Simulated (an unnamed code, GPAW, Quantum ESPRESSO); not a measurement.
# Angle-resolved view of monolayer H-TaSe2, part 4 of 9

How far below the vacuum do the levels of monolayer H-TaSe2 lie, and where along the normal do they sit? The plain 1×1 cell leaves out the charge-density wave that the real sheet forms. Spin–orbit coupling is left out of the bands unless a step names it.

What experiments report for this system:
- Band energy, upper non-dispersive band, below Fermi level: 0.3 eV (ARPES; MBE-grown monolayer on bilayer graphene; 10 K; Weak non-dispersive state, seen in the graphene K-point spectrum and overlapping graphene pi bands; charge density wave phase). “Controlling structure and interfacial interaction of monolayer TaSe2 on bilayer graphene”, 2024, pmc:11018566.
- Band energy, first non-dispersive CDW state, below Fermi level: 0.3 eV (ARPES; MBE monolayer on bilayer graphene; Weak non-dispersive feature seen near graphene K point, overlapping graphene pi bands; charge-density-wave phase on a substrate.). “Controlling structure and interfacial interaction of monolayer TaSe2 on bilayer graphene”, 2024, arxiv:2407.19207.

unnamed code, Quantum ESPRESSO 7.5 and GPAW 26.7.0; DFT, PBEsol, plane-wave PAW, default files, scalar-relativistic (the session's first sound run).

So far, work function, upper face (eV): step 3 (relaxing the atoms) 5.38; step 4 (layer-resolved bands, DOS and potential) 5.42.

### Step 5. Quantum ESPRESSO: self-consistent run

This step: DFT, PBEsol, plane waves, ultrasoft GBRV pseudopotentials, scalar-relativistic (Quantum ESPRESSO 7.5).

The main run's cell is run in Quantum ESPRESSO, with other potentials, to see which digits hang on the program.

Input file scf.in:

```
&control
  calculation = 'scf'
  prefix = 'pes'
  outdir = './tmp'
  pseudo_dir = './pp'
  tprnfor = .true.
/
&system
  ibrav = 0
  nat = 3
  ntyp = 2
  ecutwfc = 40.0
  ecutrho = 200.0
  occupations = 'smearing'
  nbnd = 21
  smearing = 'fd'
  degauss = 0.00147
  nspin = 2
  starting_magnetization(2) = -0.046
/
&electrons
  conv_thr = 3e-09
  mixing_beta = 0.3
  electron_maxstep = 120
  mixing_mode = 'local-TF'
/
ATOMIC_SPECIES
Se 78.9710 se_pbesol_v1.uspp.F.UPF
Ta 180.9479 ta_pbesol_v1.uspp.F.UPF
CELL_PARAMETERS angstrom
 3.389046932 -0.010261291 0.000000000
 1.704682095 2.929130136 0.000000000
 0.000000000 -0.000000000 18.328388340
ATOMIC_POSITIONS crystal
Se 0.833727249 0.833727249 0.591441326
Ta 0.500545501 0.500545501 0.500000000
Se 0.833727249 0.833727249 0.408558674
K_POINTS automatic
12 12 1 0 0 0
```

The run is started by

```
$ OMP_NUM_THREADS=1 mpirun -n 8 pw.x -nk 8 -in scf.in > scf.out
```

The log of the run:

```text
Program PWSCF v.7.5 starts

     This program is part of the open-source Quantum ESPRESSO suite
     for quantum simulation of materials; please cite
         "P. Giannozzi et al., J. Phys.:Condens. Matter 21 395502 (2009);
         "P. Giannozzi et al., J. Phys.:Condens. Matter 29 465901 (2017);
         "P. Giannozzi et al., J. Chem. Phys. 152 154105 (2020);
          URL
     in publications or presentations arising from this work. More details at

     Parallel version (MPI & OpenMP), running on       8 processor cores
     Number of MPI processes:                 8
     Threads/MPI process:                     1

     MPI processes distributed on     1 nodes
     125826 MiB available memory on the printing compute node when the environment starts

     Current dimensions of program PWSCF are:
     Max number of different atomic species (ntypx) = 10
     Max number of k-points (npk) =  40000
     Max angular momentum in pseudopotentials (lmaxx) =  4
     Message from routine setup:
     using ibrav=0 with symmetry is DISCOURAGED, use correct ibrav instead

     K-points division:     npool     =       8
     Subspace diagonalization in iterative solution of the eigenvalue problem:
     a serial algorithm will be used

     G-vector sticks info
     --------------------
     sticks:   dense  smooth     PW     G-vecs:    dense   smooth      PW
     Sum         559     451    151                58649    42013    7921

     Using Slab Decomposition

     bravais-lattice index     =            0
     lattice parameter (alat)  =       6.4044  a.u.
     unit-cell volume          =    1229.9904 (a.u.)^3
     number of atoms/cell      =            3
     number of atomic types    =            2
     number of electrons       =        25.00
     number of Kohn-Sham states=           21
     kinetic-energy cutoff     =      40.0000  Ry
     charge density cutoff     =     200.0000  Ry
     scf convergence threshold =      3.0E-09
     mixing beta               =       0.3000
     number of iterations used =            8  local-TF  mixing
     Exchange-correlation= SLA  PW   PSX  PSC
                           (   1   4  10   8   0   0   0)

     celldm(1)=   6.404400  celldm(2)=   0.000000  celldm(3)=   0.000000
     celldm(4)=   0.000000  celldm(5)=   0.000000  celldm(6)=   0.000000

     crystal axes: (cart. coord. in units of alat)
               a(1) = (   0.999995  -0.003028   0.000000 )
               a(2) = (   0.502995   0.864289   0.000000 )
               a(3) = (   0.000000  -0.000000   5.408100 )

     reciprocal axes: (cart. coord. in units 2 pi/alat)
               b(1) = (  0.998246 -0.580955 -0.000000 )
               b(2) = (  0.003497  1.154985  0.000000 )
               b(3) = ( -0.000000  0.000000  0.184908 )

     PseudoPot. # 1 for Se read from file:
     ./pp/se_pbesol_v1.uspp.F.UPF
     Pseudo is Ultrasoft + core correction, Zval =  6.0
     Generated by new atomic code, or converted to UPF format
     Using radial grid of  877 points,  6 beta functions with:
                l(1) =   0
                l(2) =   0
                l(3) =   1
                l(4) =   1
                l(5) =   2
                l(6) =   2
     Q(r) pseudized with  8 coefficients,  rinner =    1.300   1.300   1.300
                                                       1.300   1.300

     PseudoPot. # 2 for Ta read from file:
     ./pp/ta_pbesol_v1.uspp.F.UPF
     Pseudo is Ultrasoft + core correction, Zval = 13.0
     Generated by new atomic code, or converted to UPF format
     Using radial grid of  921 points,  7 beta functions with:
                l(1) =   0
                l(2) =   0
                l(3) =   1
                l(4) =   1
                l(5) =   2
                l(6) =   2
                l(7) =   3
     Q(r) pseudized with  6 coefficients,  rinner =    1.300   1.300   1.300
                                                       1.300   1.300   1.300
                                                       1.300

     atomic species   valence    mass     pseudopotential
     Se                6.00    78.97100     Se( 1.00)
     Ta               13.00   180.94790     Ta( 1.00)

     Starting magnetic structure
     atomic species   magnetization
     Se              0.000
     Ta             -0.046

      2 Sym. Ops. (no inversion) found

   Cartesian axes

     site n.     atom                  positions (alat units)
         1        Se     tau(   1) = (   1.2530842   0.7180571   3.1985738  )
         2        Ta     tau(   2) = (   0.7523152   0.4311005   2.7040499  )
         3        Se     tau(   3) = (   1.2530842   0.7180571   2.2095261  )

     number of k points=    74  Fermi-Dirac smearing, width (Ry)=  0.0015
                       cart. coord. in units 2pi/alat
        k(    1) = (   0.0000000   0.0000000   0.0000000), wk =   0.0069444
        k(    2) = (   0.0002914   0.0962487   0.0000000), wk =   0.0138889
        k(    3) = (   0.0005828   0.1924975   0.0000000), wk =   0.0138889
        k(    4) = (   0.0008743   0.2887462   0.0000000), wk =   0.0138889
        k(    5) = (   0.0011657   0.3849950   0.0000000), wk =   0.0138889
        k(    6) = (   0.0014571   0.4812437   0.0000000), wk =   0.0138889
        k(    7) = (  -0.0017485  -0.5774925   0.0000000), wk =   0.0069444
        k(    8) = (   0.0831871  -0.0484129   0.0000000), wk =   0.0138889
        k(    9) = (   0.0834786   0.0478359   0.0000000), wk =   0.0138889
        k(   10) = (   0.0837700   0.1440846   0.0000000), wk =   0.0138889
        k(   11) = (   0.0840614   0.2403334   0.0000000), wk =   0.0138889
        k(   12) = (   0.0843528   0.3365821   0.0000000), wk =   0.0138889
        k(   13) = (   0.0846442   0.4328308   0.0000000), wk =   0.0138889
        k(   14) = (   0.0814386  -0.6259053   0.0000000), wk =   0.0138889
        k(   15) = (   0.0817300  -0.5296566   0.0000000), wk =   0.0138889
        k(   16) = (   0.0820215  -0.4334078   0.0000000), wk =   0.0138889
[...]
k(   67) = (   0.4156442  -0.3383131   0.0000000), wk =   0.0138889
        k(   68) = (  -0.4991228   0.2904773   0.0000000), wk =   0.0069444
        k(   69) = (  -0.4988314   0.3867260   0.0000000), wk =   0.0138889
        k(   70) = (  -0.4985400   0.4829747   0.0000000), wk =   0.0138889
        k(   71) = (  -0.4982485   0.5792235   0.0000000), wk =   0.0138889
        k(   72) = (  -0.4979571   0.6754722   0.0000000), wk =   0.0138889
        k(   73) = (  -0.4976657   0.7717210   0.0000000), wk =   0.0138889
[...]
absolute magnetization    =     0.22 Bohr mag/cell

     iteration #  2     ecut=    40.00 Ry     beta= 0.30
     Davidson diagonalization with overlap
     ethr =  3.09E-04,  avg # of iterations =  1.0

     negative rho (up, down):  4.686E-02 4.667E-02

     total energy              =    -228.53288529 Ry
     estimated scf accuracy    <       0.05015426 Ry

     total magnetization       =    -0.16 Bohr mag/cell
     absolute magnetization    =     0.19 Bohr mag/cell

     iteration #  3     ecut=    40.00 Ry     beta= 0.30
     Davidson diagonalization with overlap
     ethr =  2.01E-04,  avg # of iterations =  3.4

     negative rho (up, down):  4.719E-02 4.752E-02

     total energy              =    -228.53725627 Ry
     estimated scf accuracy    <       0.01043516 Ry

     total magnetization       =    -0.06 Bohr mag/cell
     absolute magnetization    =     0.08 Bohr mag/cell

     iteration #  4     ecut=    40.00 Ry     beta= 0.30
     Davidson diagonalization with overlap
     ethr =  4.17E-05,  avg # of iterations =  4.5

     negative rho (up, down):  4.789E-02 4.760E-02

     total energy              =    -228.53695911 Ry
     estimated scf accuracy    <       0.00361717 Ry

     total magnetization       =    -0.04 Bohr mag/cell
     absolute magnetization    =     0.05 Bohr mag/cell

     iteration #  5     ecut=    40.00 Ry     beta= 0.30
     Davidson diagonalization with overlap
     ethr =  1.45E-05,  avg # of iterations =  3.6

     negative rho (up, down):  4.733E-02 4.758E-02

     total energy              =    -228.53679700 Ry
     estimated scf accuracy    <       0.00124596 Ry

     total magnetization       =    -0.01 Bohr mag/cell
     absolute magnetization    =     0.02 Bohr mag/cell

     iteration #  6     ecut=    40.00 Ry     beta= 0.30
     Davidson diagonalization with overlap
     ethr =  4.98E-06,  avg # of iterations =  5.6

     negative rho (up, down):  4.737E-02 4.764E-02

     total energy              =    -228.53683819 Ry
     estimated scf accuracy    <       0.00049892 Ry

     total magnetization       =     0.01 Bohr mag/cell
     absolute magnetization    =     0.01 Bohr mag/cell

     iteration #  7     ecut=    40.00 Ry     beta= 0.30
     Davidson diagonalization with overlap
     ethr =  2.00E-06,  avg # of iterations =  2.1

     negative rho (up, down):  4.822E-02 4.802E-02

     total energy              =    -228.53683493 Ry
     estimated scf accuracy    <       0.00033412 Ry

     total magnetization       =     0.02 Bohr mag/cell
     absolute magnetization    =     0.02 Bohr mag/cell

     iteration #  8     ecut=    40.00 Ry     beta= 0.30
     Davidson diagonalization with overlap
     ethr =  1.34E-06,  avg # of iterations =  5.3

     negative rho (up, down):  4.802E-02 4.787E-02

     total energy              =    -228.53684337 Ry
     estimated scf accuracy    <       0.00012077 Ry

     total magnetization       =     0.01 Bohr mag/cell
     absolute magnetization    =     0.01 Bohr mag/cell

     iteration #  9     ecut=    40.00 Ry     beta= 0.30
     Davidson diagonalization with overlap
     ethr =  4.83E-07,  avg # of iterations =  2.3

     negative rho (up, down):  4.790E-02 4.793E-02

     total energy              =    -228.53693117 Ry
     estimated scf accuracy    <       0.00003708 Ry

     total magnetization       =     0.01 Bohr mag/cell
     absolute magnetization    =     0.01 Bohr mag/cell

     iteration # 10     ecut=    40.00 Ry     beta= 0.30
     Davidson diagonalization with overlap
     ethr =  1.48E-07,  avg # of iterations =  5.7

     negative rho (up, down):  4.774E-02 4.777E-02

     total energy              =    -228.53694675 Ry
     estimated scf accuracy    <       0.00000265 Ry

     total magnetization       =     0.00 Bohr mag/cell
     absolute magnetization    =     0.00 Bohr mag/cell

     iteration # 11     ecut=    40.00 Ry     beta= 0.30
     Davidson diagonalization with overlap
     ethr =  1.06E-08,  avg # of iterations =  4.6

     negative rho (up, down):  4.774E-02 4.775E-02

     total energy              =    -228.53695059 Ry
     estimated scf accuracy    <       0.00000101 Ry

     total magnetization       =     0.00 Bohr mag/cell
     absolute magnetization    =     0.00 Bohr mag/cell

     iteration # 12     ecut=    40.00 Ry     beta= 0.30
     Davidson diagonalization with overlap
     ethr =  4.04E-09,  avg # of iterations =  2.2

     negative rho (up, down):  4.774E-02 4.775E-02

     total energy              =    -228.53695078 Ry
     estimated scf accuracy    <       0.00000002 Ry

     total magnetization       =     0.00 Bohr mag/cell
     absolute magnetization    =     0.00 Bohr mag/cell

     iteration # 13     ecut=    40.00 Ry     beta= 0.30
     Davidson diagonalization with overlap
     ethr =  7.09E-11,  avg # of iterations =  4.3

     negative rho (up, down):  4.775E-02 4.775E-02

     total energy              =    -228.53695084 Ry
     estimated scf accuracy    <          9.3E-09 Ry

     total magnetization       =     0.00 Bohr mag/cell
     absolute magnetization    =     0.00 Bohr mag/cell

     iteration # 14     ecut=    40.00 Ry     beta= 0.30
     Davidson diagonalization with overlap
     ethr =  3.71E-11,  avg # of iterations =  2.0

     negative rho (up, down):  4.775E-02 4.775E-02

     Magnetic moment per site  (integrated on atomic sphere of radius R)
     atom   1 (R=0.314)  charge=  4.0055  magn=  0.0000
     atom   2 (R=0.314)  charge=  9.8908  magn=  0.0001
     atom   3 (R=0.314)  charge=  4.0055  magn=  0.0000

     End of self-consistent calculation

     Number of k-points >= 100: set verbosity='high' to print the bands.

     the Fermi energy is    -0.1305 ev

!    total energy              =    -228.53695084 Ry
     estimated scf accuracy    <          5.2E-10 Ry
     smearing contrib. (-TS)   =      -0.00020161 Ry
     internal energy E=F+TS    =    -228.53674923 Ry

     The total energy is F=E-TS. E is the sum of the following terms:
     one-electron contribution =    -759.49323230 Ry
     hartree contribution      =     380.60531533 Ry
     xc contribution           =    -100.92423002 Ry
     ewald contribution        =     251.27539777 Ry

     total magnetization       =     0.00 Bohr mag/cell
     absolute magnetization    =     0.00 Bohr mag/cell

     convergence has been achieved in  14 iterations

     negative rho (up, down):  4.775E-02 4.775E-02

     Forces acting on atoms (cartesian axes, Ry/au):

     atom    1 type  1   force =     0.00017552    0.00010065    0.00119526
     atom    2 type  2   force =    -0.00035103   -0.00020130    0.00000000
     atom    3 type  1   force =     0.00017552    0.00010065   -0.00119526

     Total force =     0.001762     Total SCF correction =     0.000020

     XML data file, charge density, pseudopotentials, collected wavefunctions

     Called by init_run:

     Called by electrons:

     Called by c_bands:

     Called by *egterg:

     Called by h_psi:

     General routines

     Parallel routines

=------------------------------------------------------------------------------=
   JOB DONE.
=------------------------------------------------------------------------------=
```

This step gave:

| Item | Value |
| --- | --- |
| free energy | -3109.4036 eV |
| Fermi energy | -0.1305 eV |

### Step 6. Quantum ESPRESSO: planar potential

pp.x writes the bare plus Hartree potential and average.x takes its planar mean, whose flat part in the vacuum is the vacuum level.

Input file pp.in:

```
&inputpp
  prefix = 'pes'
  outdir = './tmp'
  filplot = 'v.dat'
  plot_num = 11
/
```

Input file average.in:

```
1
v.dat
1.0
400
3
3.779
```

The run is started by

```
$ OMP_NUM_THREADS=1 pp.x -in pp.in > pp.out
$ OMP_NUM_THREADS=1 average.x < average.in > average.out
```

The log of the run:

```text
[banner, memory and clock lines left out]
Program POST-PROC v.7.5 starts

          URL

     ./tmp/pes.save/

     IMPORTANT: XC functional enforced from input :
     Exchange-correlation= PBESOL
                           (   1   4  10   8   0   0   0)
     Any further DFT definition will be discarded
     Please, verify this is what you really want

     G-vector sticks info

     negative rho (up, down):  4.775E-02 4.775E-02

     Calling punch_plot, plot_num =  11
     Writing data to file  v.dat
     Message from routine chdens:
     namelist plot not found or invalid, exiting
```

Numbers from this step:

| Item | Value |
| --- | --- |
| work function, upper face | 5.415 eV |
| work function, lower face | 5.415 eV |

From the Fermi level. Planar mean, electrostatic potential against z:

```
z (Å)  planar mean, electrostatic potential (eV)
    0                                       5.42
    2                                       5.42
    4                                       5.41
    6                                       4.86
    8                                      -7.77
   10                                      -4.80
   12                                       3.88
   14                                       5.41
   16                                       5.42
   18                                       5.42
```

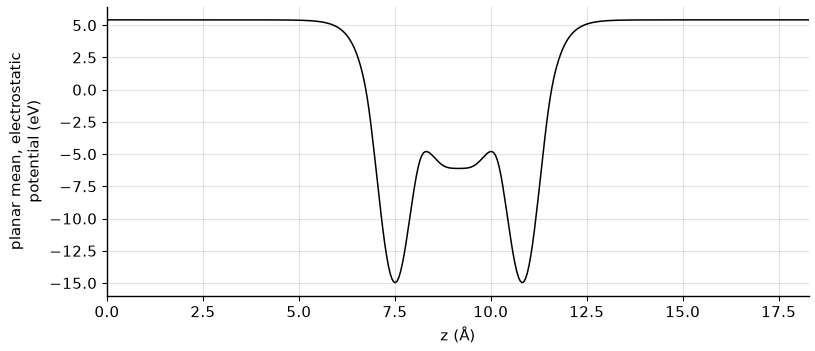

Planar mean, electrostatic potential, plotted against z.

(Part 4 of 9 ends here.)

[Logs are printed without paths, hosts, clocks, repeated set-up lines and the standing remarks that a program may print on its own settings, such as how far it seeks lower states.]

[Hosts, paths, dates, database ids (printed as entryN), source tags and the programs' standing remarks are cut or masked in the printed files.]

[Maps of the electrostatic potential energy from the unnamed code leave out the sawtooth potential of an applied field or a dipole correction, so their vacuum need not be flat; work functions include it.]
